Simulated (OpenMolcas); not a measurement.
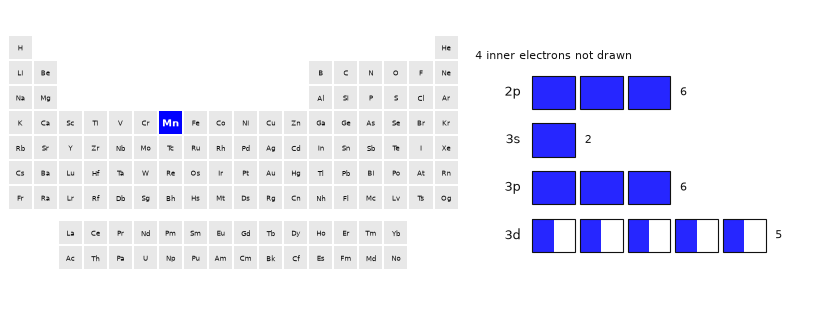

Left, the place of manganese in the periodic table; right, the outer shells of the leading configuration of the lowest level: a box for each of the 2l + 1 orbitals, shaded by the share of the shell that is filled, with the electron count at the right.

**Run report: Mn²⁺, multiconfigurational calculation (part 1 of 2)**

Mn²⁺, among 8 point charges of −1.6 e at 1.98 Å, cube (Oh), whose field is part of the energies. Computed at this level: state-averaged CASSCF, active space 5 electrons in the shell 3d, basis ANO-RCC-VTZP, DKH2 scalar Hamiltonian, spin-orbit coupling by RASSI with atomic mean-field integrals (OpenMolcas).

**The input**
```
&GATEWAY
Coord
1

Mn 0.0 0.0 0.0
Basis=ANO-RCC-VTZP
Group=XYZ
NoMove
AngMom=0.0 0.0 0.0
AMFI
XField
4 Angstrom 0
1.143154 1.143154 1.143154 -1.600000
1.143154 1.143154 -1.143154 -1.600000
1.143154 -1.143154 1.143154 -1.600000
1.143154 -1.143154 -1.143154 -1.600000
&SEWARD
&RASSCF
FileOrb=start.orb
Symmetry=1
Spin=6
nActEl=5 0 0
Inactive=3 6
Ras2=5 0
CIRoot=1 1 1
SDav=1
CIMx=300
Iter=120 100
PrWF=0.3
OrbListing=Nothing
MaxOrb=0
SupSym
1
15 4 5 6 7 8 12 13 14 15 16 17 18 19 20 21
0
>>> COPY $Project.JobIph JOB001
&RASSCF
FileOrb=start.orb
Symmetry=1
Spin=4
nActEl=5 0 0
Inactive=3 6
Ras2=5 0
CIRoot=24 24 1
SDav=24
CIMx=300
Iter=120 100
PrWF=0.3
OrbListing=Nothing
MaxOrb=0
SupSym
1
15 4 5 6 7 8 12 13 14 15 16 17 18 19 20 21
0
>>> COPY $Project.JobIph JOB002
&RASSCF
FileOrb=start.orb
Symmetry=1
Spin=2
nActEl=5 0 0
Inactive=3 6
Ras2=5 0
CIRoot=75 75 1
SDav=75
CIMx=300
Iter=120 100
PrWF=0.3
OrbListing=Nothing
MaxOrb=0
SupSym
1
15 4 5 6 7 8 12 13 14 15 16 17 18 19 20 21
0
>>> COPY $Project.JobIph JOB003
&RASSI
NrOfJobIphs=3 1 24 75
1
1 2 3 4 5 6 7 8 9 10 11 12 13 14 15 16 17 18 19 20 21 22 23 24
1 2 3 4 5 6 7 8 9 10 11 12 13 14 15 16 17 18 19 20 21 22 23 24 25 26 27
28 29 30 31 32 33 34 35 36 37 38 39 40 41 42 43 44 45 46 47 48 49 50 51
52 53 54 55 56 57 58 59 60 61 62 63 64 65 66 67 68 69 70 71 72 73 74 75
IphNames
JOB001
JOB002
JOB003
EJob
SpinOrbit
DIPRint=1.0
SOCoupling=1000.0
Subsets=2
Property=9
'ANGMOM' 1 'ANGMOM' 2 'ANGMOM' 3 'MLTPL  1' 1 'MLTPL  1' 2 'MLTPL  1' 3
'AMFI' 1 'AMFI' 2 'AMFI' 3
SOProperty=3
'ANGMOM' 1 'ANGMOM' 2 'ANGMOM' 3
```

The file start.orb holds starting orbitals from an earlier step. A driver script formed the levels outside the program, from RASSI's spin-orbit matrix and the active-space energies, averaged over the components of each term or state.

**The program's output (extracts)**
```
--- SEWARD ---
Basis set label: MN.ANO-RCC...6S5P3D2F1G.

      Electronic valence basis set:
      ------------------
      Associated Effective Charge  25.000000 au
      Associated Actual Charge     25.000000 au
      Nuclear Model: Point charge

      Shell  nPrim  nBasis  Cartesian Spherical Contaminant
         s      21       6        X
         p      15       5        X
         d      10       3                 X
         f       6       2                 X
         g       4       1                 X
                  Relativistic Douglas-Kroll-Hess integrals:
                    - DKH order of Hamiltonian: 2
                    - DKH order of Properties : 0
                  Atomic mean-field integrals
--- RASSCF ---
Wave function specifications:
      -----------------------------

      Number of closed shell electrons          18
      Number of electrons in active shells       5
      Max number of holes in RAS1 space          0
      Max nr of electrons in RAS3 space          0
      Number of inactive orbitals                9
      Number of active orbitals                  5
      Number of secondary orbitals              45
      Spin quantum number                      2.5
      State symmetry                             1
Orbital specifications:
      -----------------------

      Symmetry species                           1   2
                                                ag  au
      Frozen orbitals                            0   0
      Inactive orbitals                          3   6
      Active orbitals                            5   0
      RAS1 orbitals                              0   0
      RAS2 orbitals                              5   0
      RAS3 orbitals                              0   0
      Secondary orbitals                        22  23
      Deleted orbitals                           0   0
      Number of basis functions                 30  29
      Number of CSFs                             1
      Number of root(s) required                 1
      Iter CI   SX   CI       RASSCF       Energy    max ROT     max BLB   max BLB  Level Ln srch  Step   QN
          iter iter root      energy       change     param      element    value   shift minimum  type update
 Nr of preliminary CI iterations:   1
      Total energies have been shifted. Add                -1000.00 au
        1   1   13    1  -163.43031385    0.00E+00  -1.22E-01*   4  12 1  1.04E-01*  0.00   0.00    SX    NO
        2   1   13    1  -163.44333657   -1.30E-02*  1.87E-01*   6  12 2  1.16E-01*  0.00   0.00    SX    NO
        3   1   13    1  -163.41318855    3.01E-02* -1.90E-01*   5  11 2 -1.46E-01*  0.00   0.00    SX    NO
        4   1   14    1  -163.43304135   -1.99E-02* -2.31E-01*   6  12 2  1.63E-01*  0.00   0.00    SX    NO
        5   1   13    1  -163.38342387    4.96E-02* -7.40E-02    5  11 2 -1.97E-01*  0.00   0.38    LS   YES
        6   1   13    1  -163.43867299   -5.52E-02* -1.07E-01*   5  11 2 -7.47E-02*  0.00   1.95    QN   YES
        7   1   13    1  -163.45687762   -1.82E-02*  1.60E-02    6  19 1 -1.12E-02*  0.00   0.92    QN   YES
        8   1   11    1  -163.45709635   -2.19E-04*  6.92E-03    8  16 1  3.37E-03*  0.00   0.69    QN   YES
        9   1   11    1  -163.45716841   -7.21E-05*  7.23E-04    5  11 2  1.01E-03*  0.00   1.06    QN   YES
       10   1   10    1  -163.45716992   -1.51E-06*  2.54E-04    5  18 1 -1.65E-04*  0.00   0.80    QN   YES
       11   1    9    1  -163.45717012   -2.07E-07*  5.64E-05    6  19 1 -5.71E-05   0.00   0.96    QN   YES
       12   1    7    1  -163.45717013   -5.46E-09  -4.35E-06    4  10 2  1.30E-05   0.00   0.90    QN   YES
      Convergence after 12 iterations
       13   1    7    1  -163.45717013   -1.56E-10  -4.35E-06    8  16 1  3.12E-07   0.00   0.90    QN   YES
      Natural orbitals and occupation numbers for root  1
      sym 1:   1.000000   1.000000   1.000000   1.000000   1.000000
::    RASSCF root number  1 Total energy:  -1163.45717013
--- RASSCF ---
Wave function specifications:
      -----------------------------

      Number of closed shell electrons          18
      Number of electrons in active shells       5
      Max number of holes in RAS1 space          0
      Max nr of electrons in RAS3 space          0
      Number of inactive orbitals                9
      Number of active orbitals                  5
      Number of secondary orbitals              45
      Spin quantum number                      1.5
      State symmetry                             1
Orbital specifications:
      -----------------------

      Symmetry species                           1   2
                                                ag  au
      Frozen orbitals                            0   0
      Inactive orbitals                          3   6
      Active orbitals                            5   0
      RAS1 orbitals                              0   0
      RAS2 orbitals                              5   0
      RAS3 orbitals                              0   0
      Secondary orbitals                        22  23
      Deleted orbitals                           0   0
      Number of basis functions                 30  29
      Number of CSFs                            24
      Number of root(s) required                24
      Iter CI   SX   CI       RASSCF       Energy    max ROT     max BLB   max BLB  Level Ln srch  Step   QN
          iter iter root      energy       change     param      element    value   shift minimum  type update
 Nr of preliminary CI iterations:   1
      Total energies have been shifted. Add                -1000.00 au
        1   1    6    0  -163.27225430    0.00E+00   6.92E-02    7  15 1 -2.18E-02*  0.00   0.00    SX    NO
        2   1   13    0  -163.27064260    1.61E-03*  7.91E-02    6  10 2 -4.69E-02*  0.00   0.00    SX    NO
        3   1   13    0  -163.26971847    9.24E-04* -1.12E-01*   6  10 2  5.73E-02*  0.00   0.00    SX    NO
        4   1   13    0  -163.26180461    7.91E-03* -1.28E-01*   6  10 2 -8.34E-02*  0.00   0.00    SX    NO
        5   1   13    0  -163.26262426   -8.20E-04*  1.06E-01*   6  10 2  1.02E-01*  0.00   0.49    SX   YES
        6   1   13    0  -163.26976908   -7.14E-03* -2.46E-02    6  10 2 -4.03E-02*  0.00   0.63    QN   YES
        7   1   13    0  -163.27331872   -3.55E-03* -4.21E-02    6  10 2 -1.80E-02*  0.00   1.95    SX   YES
        8   1   13    0  -163.27359745   -2.79E-04*  3.76E-02    6  10 2  2.39E-02*  0.00   0.53    SX   YES
        9   1   13    0  -163.27335895    2.39E-04* -2.85E-02    6  10 2 -2.42E-02*  0.00   0.47    SX   YES
       10   1   13    0  -163.27422594   -8.67E-04*  8.49E-03    6  10 2  1.20E-02*  0.00   0.71    QN   YES
       11   1   11    0  -163.27440506   -1.79E-04* -1.21E-03    6  14 1  8.26E-04*  0.00   0.91    QN   YES
       12   1    9    0  -163.27440725   -2.19E-06*  8.77E-05    6  19 1 -1.52E-04*  0.00   1.04    QN   YES
       13   1   10    0  -163.27440728   -3.66E-08*  2.29E-05    6  10 2  6.18E-05   0.00   0.81    QN   YES
       14   1    7    0  -163.27440729   -3.33E-09   9.87E-07    6  10 2  4.12E-06   0.00   1.03    QN   YES
      Convergence after 14 iterations
       15   1    7    0  -163.27440729   -2.14E-11   9.87E-07    8  21 1 -3.72E-07   0.00   1.03    QN   YES
      Natural orbitals and occupation numbers for root  1
      sym 1:   0.197309   0.985413   1.054164   0.957510   1.805604
      Natural orbitals and occupation numbers for root  2
      sym 1:   0.988563   0.893203   1.113174   0.255725   1.749336
      Natural orbitals and occupation numbers for root  3
      sym 1:   0.985597   0.219339   1.784816   0.933896   1.076352
::    RASSCF root number  1 Total energy:  -1163.32623813
::    RASSCF root number  2 Total energy:  -1163.32623813
::    RASSCF root number  3 Total energy:  -1163.32623813
::    RASSCF root number  4 Total energy:  -1163.31508485
::    RASSCF root number  5 Total energy:  -1163.31414876
::    RASSCF root number  6 Total energy:  -1163.31414876
::    RASSCF root number  7 Total energy:  -1163.31414876
::    RASSCF root number  8 Total energy:  -1163.31404253
::    RASSCF root number  9 Total energy:  -1163.31404253
::    RASSCF root number 10 Total energy:  -1163.28007825
::    RASSCF root number 11 Total energy:  -1163.28007825
::    RASSCF root number 12 Total energy:  -1163.28007825
::    RASSCF root number 13 Total energy:  -1163.27956311
::    RASSCF root number 14 Total energy:  -1163.27956311
::    RASSCF root number 15 Total energy:  -1163.27809571
::    RASSCF root number 16 Total energy:  -1163.27809571
::    RASSCF root number 17 Total energy:  -1163.27809571
::    RASSCF root number 18 Total energy:  -1163.22768147
::    RASSCF root number 19 Total energy:  -1163.21054891
::    RASSCF root number 20 Total energy:  -1163.21054891
::    RASSCF root number 21 Total energy:  -1163.21054891
::    RASSCF root number 22 Total energy:  -1163.20948934
::    RASSCF root number 23 Total energy:  -1163.20948934
::    RASSCF root number 24 Total energy:  -1163.20948934
--- RASSCF ---
Wave function specifications:
      -----------------------------

      Number of closed shell electrons          18
      Number of electrons in active shells       5
      Max number of holes in RAS1 space          0
      Max nr of electrons in RAS3 space          0
      Number of inactive orbitals                9
      Number of active orbitals                  5
      Number of secondary orbitals              45
      Spin quantum number                      0.5
      State symmetry                             1
Orbital specifications:
      -----------------------

      Symmetry species                           1   2
                                                ag  au
      Frozen orbitals                            0   0
      Inactive orbitals                          3   6
      Active orbitals                            5   0
      RAS1 orbitals                              0   0
      RAS2 orbitals                              5   0
      RAS3 orbitals                              0   0
      Secondary orbitals                        22  23
      Deleted orbitals                           0   0
      Number of basis functions                 30  29
      Number of CSFs                            75
      Number of root(s) required                75
      Iter CI   SX   CI       RASSCF       Energy    max ROT     max BLB   max BLB  Level Ln srch  Step   QN
          iter iter root      energy       change     param      element    value   shift minimum  type update
 Nr of preliminary CI iterations:   1
      Total energies have been shifted. Add                -1000.00 au
        1   1   10    0  -163.16607110    0.00E+00   2.94E-02    4  12 1 -1.34E-02*  0.00   0.00    SX    NO
        2   1   15    0  -163.16571595    3.55E-04* -3.41E-02    6  10 2 -2.78E-02*  0.00   0.00    SX    NO
        3   1   16    0  -163.16517199    5.44E-04* -4.67E-02    6  10 2  3.46E-02*  0.00   0.00    SX    NO
        4   1   15    0  -163.16312122    2.05E-03* -5.74E-02    6  10 2 -4.87E-02*  0.00   0.00    SX    NO
        5   1   16    0  -163.16206344    1.06E-03* -4.37E-02    6  10 2  6.19E-02*  0.00   0.46    SX   YES
        6   1   15    0  -163.16614618   -4.08E-03*  1.01E-02    6  10 2 -1.72E-02*  0.00   0.73    QN   YES
        7   1   13    0  -163.16682129   -6.75E-04*  8.98E-03    6  10 2 -4.96E-03*  0.00   1.43    SX   YES
        8   1   15    0  -163.16679606    2.52E-05* -7.03E-03    6  10 2  7.88E-03*  0.00   0.46    SX   YES
        9   1   13    0  -163.16685489   -5.88E-05* -2.51E-03    6  10 2 -4.63E-03*  0.00   0.63    QN   YES
       10   1   10    0  -163.16688824   -3.33E-05* -2.07E-04    6  14 1  1.19E-04*  0.00   1.05    QN   YES
       11   1    8    0  -163.16688833   -9.37E-08*  2.44E-05    6  19 1 -2.28E-05   0.00   0.93    QN   YES
       12   1    6    0  -163.16688833   -1.67E-09  -1.75E-06    6  10 2  9.33E-06   0.00   0.88    QN   YES
      Convergence after 12 iterations
       13   1    6    0  -163.16688833   -6.84E-11  -1.75E-06    6  14 1  3.49E-07   0.00   0.88    QN   YES
      Natural orbitals and occupation numbers for root  1
      sym 1:   0.239694   0.249424   1.773372   0.989445   1.748064
      Natural orbitals and occupation numbers for root  2
      sym 1:   1.741009   0.970616   0.271498   0.246513   1.770365
      Natural orbitals and occupation numbers for root  3
      sym 1:   0.992841   0.244985   1.772605   0.238762   1.750807
::    RASSCF root number  1 Total energy:  -1163.26919907
::    RASSCF root number  2 Total energy:  -1163.26919907
::    RASSCF root number  3 Total energy:  -1163.26919907
::    RASSCF root number  4 Total energy:  -1163.26226901
::    RASSCF root number  5 Total energy:  -1163.26226901
::    RASSCF root number  6 Total energy:  -1163.26226901
::    RASSCF root number  7 Total energy:  -1163.25997527
::    RASSCF root number  8 Total energy:  -1163.25584605
::    RASSCF root number  9 Total energy:  -1163.25584605
::    RASSCF root number 10 Total energy:  -1163.25584605
::    RASSCF root number 11 Total energy:  -1163.25506925
::    RASSCF root number 12 Total energy:  -1163.25283688
::    RASSCF root number 13 Total energy:  -1163.25283688
::    RASSCF root number 14 Total energy:  -1163.23843438
::    RASSCF root number 15 Total energy:  -1163.23843438
::    RASSCF root number 16 Total energy:  -1163.23843438
::    RASSCF root number 17 Total energy:  -1163.22926722
::    RASSCF root number 18 Total energy:  -1163.22926722
::    RASSCF root number 19 Total energy:  -1163.22425695
::    RASSCF root number 20 Total energy:  -1163.22425695
::    RASSCF root number 21 Total energy:  -1163.22425695
::    RASSCF root number 22 Total energy:  -1163.21585447
::    RASSCF root number 23 Total energy:  -1163.21585447
::    RASSCF root number 24 Total energy:  -1163.21585447
::    RASSCF root number 25 Total energy:  -1163.21150639
::    RASSCF root number 26 Total energy:  -1163.20927506
::    RASSCF root number 27 Total energy:  -1163.20927506
::    RASSCF root number 28 Total energy:  -1163.20927506
::    RASSCF root number 29 Total energy:  -1163.20635888
::    RASSCF root number 30 Total energy:  -1163.20635888
```

(Continued in part 2.) Outcome of the run: converged.

The OpenMolcas run behind this took 29 s of wall time on one thread (processor not recorded).
